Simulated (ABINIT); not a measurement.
# PbI2 (P-3m1): one start, several treatments of the self-energy, part 2 of 2

Aim: compare treatments of exchange, screening and correlation for the gap of PbI2 (P-3m1).

ABINIT 10.8.3; PBE and many-body steps on it, plane waves. Known limits of the many-body steps: not at the basis limit; no spin-orbit coupling; coarse k mesh.

So far. Step 5 (G0W0, Hybertsen-Louie plasmon pole): Against G0W0 in ABINIT (3×3×2 mesh, 168 bands, screening to 122.5 eV, Godby-Needs plasmon pole), the gap moves by +0.081 eV. Step 6 (G0W0, von der Linden-Horsch plasmon pole): Against G0W0 in ABINIT (3×3×2 mesh, 168 bands, screening to 122.5 eV, Godby-Needs plasmon pole), the gap moves by +0.113 eV.

### 7. G0W0, Engel-Farid plasmon pole

Level of this step: G0W0 on PBE, plane waves, norm-conserving pseudopotentials (ABINIT).

run.abi

```
acell 3*1.0 Angstrom
rprim 
  4.554999999978 0.000000000005 0.000000000000
  -2.277499999993 3.944745714217 0.000000000000
  0.000000000000 0.000000000000 6.977000000000
ntypat 2
znucl 82 53
natom 3
typat 1 2 2
xred 
  0.000000000000 0.000000000000 0.000000000000
  0.333333333333 0.666666666667 0.265000000000
  0.666666666667 0.333333333333 0.735000000000
pp_dirpath "pseudos"
pseudos "Pb.upf, I.upf"
ecut 34
ngkpt 3 3 2
nshiftk 1
shiftk 0 0 0
kptopt 1
chksymbreak 0
istwfk *1
occopt 1
irdwfk 1
optdriver 4
nband 168
gwcalctyp 0
ecutsigx 34
symsigma 1
nkptgw 2
kptgw 
  0.0000000000 0.0000000000 0.5000000000
  0.0000000000 0.0000000000 0.0000000000
bdgw 
  34 39
  34 39
ecuteps 4.5
irdscr 1
ppmodel 4
indata_prefix "in"
outdata_prefix "out"
tmpdata_prefix "tmp"
```

Command:

```sh
$ OMP_NUM_THREADS=1 mpirun -n 4 abinit run.abi > log
```

Numbers of over 12 decimals in the logs are rounded to 6 here.

What it wrote:

```text
.Version 10.8.3 of ABINIT. v10.8.2 released Aug 2026.

 Symmetries : space group P-3 m 1 (#164); Bravais hP (primitive hexag.)
[... echo of the input left out ...]
== DATASET  1 ==================================================================
-   mpi_nproc: 4, omp_nthreads: 1 (-1 if OMP is not activated)

--- !DatasetInfo
iteration_state: {dtset: 1, }
dimensions: {natom: 3, nkpt: 6, mband: 168, nsppol: 1, nspinor: 1, nspden: 1, mpw: 8051, }
cutoff_energies: {ecut:  34.0, pawecutdg:  -1.0, }
[...]
Band     E0 <VxcDFT>   SigX SigC(E0)      Z dSigC/dE  Sig(E)    E-E0       E
[...]
38   7.346 -11.220  -7.300  -3.260   0.818  -0.222 -10.680   0.541   7.887
       39   7.346 -11.220  -7.300  -3.260   0.818  -0.222 -10.680   0.541   7.887

== END DATASET(S) ==============================================================
================================================================================

 -outvars: echo values of variables after computation  --------
           etotal      0.0000000000E+00
            nband         168
             nkpt           6
          spgroup         164
 [... the other variables as echoed above ...]

 Calculation completed.
```

The job ended after 15 s (4 MPI ranks of Arm Neoverse V1, shared host; peak memory 1.2 GiB; 59 s of CPU time).

Numbers from this step:

* G0W0 gap on the points computed: 3.09 eV
* starting gap on the mesh: 2.234 eV
* k of the valence top: 0, 0, 0.5
* k of the conduction bottom: 0, 0, 0.5
* least direct G0W0 gap on the computed points: 3.09 eV

Against G0W0 in ABINIT (3×3×2 mesh, 168 bands, screening to 122.5 eV, Godby-Needs plasmon pole), the gap moves by +0.067 eV.

### 8. One-shot Hartree-Fock

This step: one-shot Hartree-Fock on PBE, plane waves, norm-conserving pseudopotentials.

Edit run.abi of step 7 so:

```diff
@@ -25,4 +25,4 @@
 optdriver 4
-nband 168
-gwcalctyp 0
+nband 40
+gwcalctyp 5
 ecutsigx 34
@@ -36,5 +36,4 @@
   34 39
-ecuteps 4.5
-irdscr 1
-ppmodel 4
+ixc_sigma 40
+fftgw 31
 indata_prefix "in"
```

What it wrote:

```text
.Version 10.8.3 of ABINIT. v10.8.2 released Aug 2026.

 Symmetries : space group P-3 m 1 (#164); Bravais hP (primitive hexag.)
[... echo of the input left out ...]
== DATASET  1 ==================================================================
-   mpi_nproc: 4, omp_nthreads: 1 (-1 if OMP is not activated)

--- !DatasetInfo
iteration_state: {dtset: 1, }
dimensions: {natom: 3, nkpt: 6, mband: 40, nsppol: 1, nspinor: 1, nspden: 1, mpw: 8051, }
cutoff_energies: {ecut:  34.0, pawecutdg:  -1.0, }
[...]
Band     E0 <VxcDFT>   SigX SigC(E0)      Z dSigC/dE  Sig(E)    E-E0       E
[...]
38   7.346 -11.220  -7.300   0.000   1.000   0.000  -7.300   3.920  11.267
       39   7.346 -11.220  -7.300   0.000   1.000   0.000  -7.300   3.920  11.267

== END DATASET(S) ==============================================================
================================================================================

 -outvars: echo values of variables after computation  --------
           etotal      0.0000000000E+00
            nband          40
             nkpt           6
          spgroup         164
 [... the other variables as echoed above ...]

 Calculation completed.
```

Wall time 5.5 s (4 MPI ranks); peak memory 0.25 GiB.

Numbers from this step:

- quasiparticle gap on the points computed: 7.796 eV
- starting gap on the mesh: 2.234 eV
- k of the valence top: 0, 0, 0.5
- k of the conduction bottom: 0, 0, 0.5
- least direct quasiparticle gap on the computed points: 7.796 eV

Against G0W0 in ABINIT (3×3×2 mesh, 168 bands, screening to 122.5 eV, Godby-Needs plasmon pole), the gap moves by +4.773 eV.

### 9. Screening, 3×3×2 mesh, 168 bands, screening to 122.5 eV

This step: RPA screening on PBE, plane waves, norm-conserving pseudopotentials.

Edit run.abi of step 8 so:

```diff
@@ -24,16 +24,11 @@
 irdwfk 1
-optdriver 4
-nband 40
-gwcalctyp 5
-ecutsigx 34
-symsigma 1
-nkptgw 2
-kptgw 
-  0.0000000000 0.0000000000 0.5000000000
-  0.0000000000 0.0000000000 0.0000000000
-bdgw 
-  34 39
-  34 39
-ixc_sigma 40
-fftgw 31
+optdriver 3
+nband 168
+ecuteps 4.5
+inclvkb 2
+awtr 1
+symchi 1
+gwcalctyp 1
+nfreqre 0
+nfreqim 16
 indata_prefix "in"
```

What it wrote:

```text
.Version 10.8.3 of ABINIT. v10.8.2 released Aug 2026.

 Symmetries : space group P-3 m 1 (#164); Bravais hP (primitive hexag.)
[... echo of the input left out ...]
== DATASET  1 ==================================================================
-   mpi_nproc: 4, omp_nthreads: 1 (-1 if OMP is not activated)

--- !DatasetInfo
iteration_state: {dtset: 1, }
dimensions: {natom: 3, nkpt: 6, mband: 168, nsppol: 1, nspinor: 1, nspden: 1, mpw: 8051, }
cutoff_energies: {ecut:  34.0, pawecutdg:  -1.0, }
electrons: {nelect:   7.20000000E+01, charge:   0.00000000E+00, occopt:   1.00000000E+00, tsmear:   1.00000000E-02, }

 SCREENING: Calculation of the susceptibility and dielectric matrices

 Based on a program developped by R.W. Godby, V. Olevano, G. Onida, and L. Reining.
 Incorporated in ABINIT by V. Olevano, G.-M. Rignanese, and M. Torrent.
.Using double precision arithmetic ; gwpc =  8

[... cell and pseudopotentials left out ...]
--------------------------------------------------------------------------------

 ==== K-mesh for the wavefunctions ====
 Number of points in the irreducible wedge :     6
[... list of points left out ...]
 Together with 12 symmetry operations and time-reversal symmetry
 yields    18 points in the full Brillouin Zone.

 ==== Q-mesh for the screening function ====
 Number of points in the irreducible wedge :     6
[... list of points left out ...]
 Together with 12 symmetry operations and time-reversal symmetry
 yields    18 points in the full Brillouin Zone.

 setmesh: FFT mesh size selected  =    27x   27x   48
          total number of points  =        34992

 vcoul_init : cutoff-mode = AUXILIARY_FUNCTION
 q-points for optical limit:   1
     1)      0.000010    0.000020    0.000030

- screening: taking advantage of time-reversal symmetry
- Maximum band index for partially occupied states nbvw = 36
- Remaining bands to be divided among processors   nbcw = 132
- Number of bands treated by each node ~33

 Number of electrons calculated from density =   72.0000; Expected =   72.0000
 average of density, n =  0.085106
 r_s =    1.4103
 omega_plasma =   28.1407 [eV]

 calculating chi0 at frequencies [eV] :
  1    0.000000E+00    0.000000E+00
  2    0.000000E+00    5.107465E+03
  3    0.000000E+00    9.547064E+02
[...]
16    0.000000E+00    7.755887E-01
 17    0.000000E+00    1.449759E-01

--------------------------------------------------------------------------------
  q-point number  1        q = ( 0.000000, 0.000000, 0.000000) [r.l.u.]
--------------------------------------------------------------------------------
[... chi0 elements left out ...]
  [... further frequencies ...]

 No. of calculated frequencies >  15, stop printing
 For q-point:  0.000010 0.000020 0.000030
  dielectric constant =   6.0870
  dielectric constant without local fields =   7.5529

  Average fulfillment of the sum rule on Im[epsilon] for q-point    1 :     61.25  [%]
[... wings left out ...]
  q-point number  2        q = ( 0.333333, 0.000000, 0.000000) [r.l.u.]
--------------------------------------------------------------------------------
[... chi0 elements left out ...]
  [... further frequencies ...]

 No. of calculated frequencies >  15, stop printing
  Average fulfillment of the sum rule on Im[epsilon] for q-point    2 :     66.34  [%]

 [... 4 further q-points ...]
```

Run time: 6.1 min. Hardware: 4 MPI ranks; peak memory 1.7 GiB; 24 min of CPU time.

Numbers from this step:

| Quantity | Value |
| --- | --- |
| ε∞ with local fields, on this mesh, along the program's q direction | 6.087 |
| the same without local fields | 7.553 |
| plasma frequency | 28.14 eV |
| plane waves in the screening matrix | 391 |

### 10. G0W0, analytic continuation

This step: G0W0 on PBE, plane waves, norm-conserving pseudopotentials.

Edit run.abi of step 9 so:

```diff
@@ -24,11 +24,18 @@
 irdwfk 1
-optdriver 3
+optdriver 4
 nband 168
+gwcalctyp 1
+ecutsigx 34
+symsigma 1
+nkptgw 2
+kptgw 
+  0.0000000000 0.0000000000 0.5000000000
+  0.0000000000 0.0000000000 0.0000000000
+bdgw 
+  34 39
+  34 39
 ecuteps 4.5
-inclvkb 2
-awtr 1
-symchi 1
-gwcalctyp 1
-nfreqre 0
-nfreqim 16
+irdscr 1
+nomegasi 12
+omegasimax 25 eV
 indata_prefix "in"
```

What it wrote:

```text
.Version 10.8.3 of ABINIT. v10.8.2 released Aug 2026.

 Symmetries : space group P-3 m 1 (#164); Bravais hP (primitive hexag.)
[... echo of the input left out ...]
== DATASET  1 ==================================================================
-   mpi_nproc: 4, omp_nthreads: 1 (-1 if OMP is not activated)

--- !DatasetInfo
iteration_state: {dtset: 1, }
dimensions: {natom: 3, nkpt: 6, mband: 168, nsppol: 1, nspinor: 1, nspden: 1, mpw: 8051, }
cutoff_energies: {ecut:  34.0, pawecutdg:  -1.0, }
[...]
Band     E0 <VxcDFT>   SigX SigC(E0)      Z dSigC/dE  Sig(E)    E-E0       E
[...]
39   2.264 -11.220  -7.300  -3.145   0.779  -0.283 -10.621   0.599   2.863
       39   0.000   0.000   0.000  -0.022  -0.018  -0.030  -0.034  -0.034  -0.034

== END DATASET(S) ==============================================================
================================================================================

 -outvars: echo values of variables after computation  --------
           etotal      0.0000000000E+00
            nband         168
             nkpt           6
          spgroup         164
 [... the other variables as echoed above ...]

 Calculation completed.
```

Run time: 25 s. Hardware: 4 MPI ranks; peak memory 1.7 GiB.

This step gave:

```
G0W0 gap on the points computed              : 3.032 eV
starting gap on the mesh                     : 2.234 eV
k of the valence top                         : 0, 0, 0.5
k of the conduction bottom                   : 0, 0, 0.5
least direct G0W0 gap on the computed points : 3.032 eV
```

Against G0W0 in ABINIT (3×3×2 mesh, 168 bands, screening to 122.5 eV, Godby-Needs plasmon pole), the gap moves by +0.009 eV.

### 11. The runs together

Times are wall times on 4 MPI ranks of Arm Neoverse V1, shared host. The host was busy with other work, so they are no guide to cost. A run's time includes the screening step that it read.

| run | mesh | bands | screening cutoff (eV) | DFT gap (eV) | gap on the mesh (eV) | direct (eV) | ε∞ used | time |
| --- | --- | --- | --- | --- | --- | --- | --- | --- |
| G0W0, Godby-Needs plasmon pole | 3×3×2 | 168 | 122.5 | 2.234 | 3.023 | 3.023 | 6.09 | 2.6 min |
| G0W0, Hybertsen-Louie plasmon pole | 3×3×2 | 168 | 122.5 | 2.234 | 3.104 | 3.104 | 6.09 | 2.6 min |
| G0W0, von der Linden-Horsch plasmon pole | 3×3×2 | 168 | 122.5 | 2.234 | 3.136 | 3.136 | 6.09 | 2.4 min |
| G0W0, Engel-Farid plasmon pole | 3×3×2 | 168 | 122.5 | 2.234 | 3.090 | 3.090 | 6.09 | 2.3 min |
| one-shot Hartree-Fock | 3×3×2 | - | - | 2.234 | 7.796 | 7.796 | - | 5.5 s |
| G0W0, analytic continuation | 3×3×2 | 168 | 122.5 | 2.234 | 3.032 | 3.032 | 6.09 | 6.5 min |

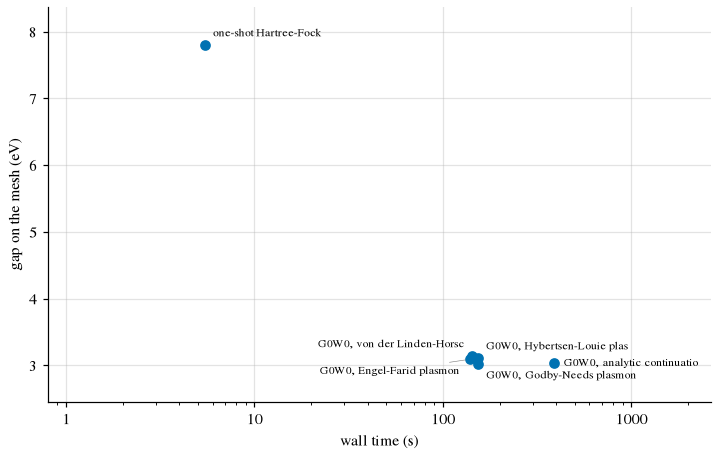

Result against wall time.

### 12. Results

| Quantity | Value |
| --- | --- |
| G0W0, Godby-Needs plasmon pole | 3.023 eV |
| G0W0, Hybertsen-Louie plasmon pole | 3.104 eV |
| G0W0, von der Linden-Horsch plasmon pole | 3.136 eV |
| G0W0, Engel-Farid plasmon pole | 3.090 eV |
| one-shot Hartree-Fock | 7.796 eV |
| G0W0, analytic continuation | 3.032 eV |
| known limits | not at the basis limit; no spin-orbit coupling; coarse k mesh |

In words: G0W0, Hybertsen-Louie plasmon pole: +0.081 eV against G0W0, Godby-Needs plasmon pole. G0W0, von der Linden-Horsch plasmon pole: +0.113 eV against G0W0, Godby-Needs plasmon pole. G0W0, Engel-Farid plasmon pole: +0.067 eV against G0W0, Godby-Needs plasmon pole. One-shot Hartree-Fock: +4.773 eV against G0W0, Godby-Needs plasmon pole. G0W0, analytic continuation: +0.009 eV against G0W0, Godby-Needs plasmon pole. Bare exchange alone opens the gap to 7.80 eV; against G0W0, correlation takes back 4.77 eV. Bands and cutoff are finite, so the gap is not at the basis limit. The miss can reach some tenths of an eV and take either sign; the mesh is an error of its own. In the G0W0 runs levels were corrected at 2 k points alone, so a gap called «on the mesh» is the least over those, and an edge elsewhere would be missed. The 3×3×2 mesh is coarse for this cell, which bears on the long-range parts of exchange and screening. Where an edge is built on 6p states of lead, bismuth or thallium, scalar-relativistic gaps usually stand too wide, by a few tenths to over one eV. The many-body steps are scalar-relativistic: spin-orbit coupling is not in them.

[Paths, hosts, dates, memory and timing lines, banners, echoed tables and standing remarks are left out of the program output.]

[Logs are printed without paths, hosts, clocks, repeated set-up lines and the standing remarks that a program may print on its own settings, such as how far it seeks lower states.]

[Runs of the session that timed out or met a known fault of the program may be left out.]

[Hosts, paths, dates, database ids (printed as entryN), source tags and the programs' standing remarks are cut or masked in the printed files.]

[G0W0 gaps are taken among the corrected bands and points alone; a level outside them can change the order at an edge.]

[Where the unnamed code stands beside ABINIT at settings called matched, ABINIT's density can come from a denser mesh and the files from another edition; pairs whose starting gaps differed by over 0.03 eV were left out, so agreement reads better than it is.]
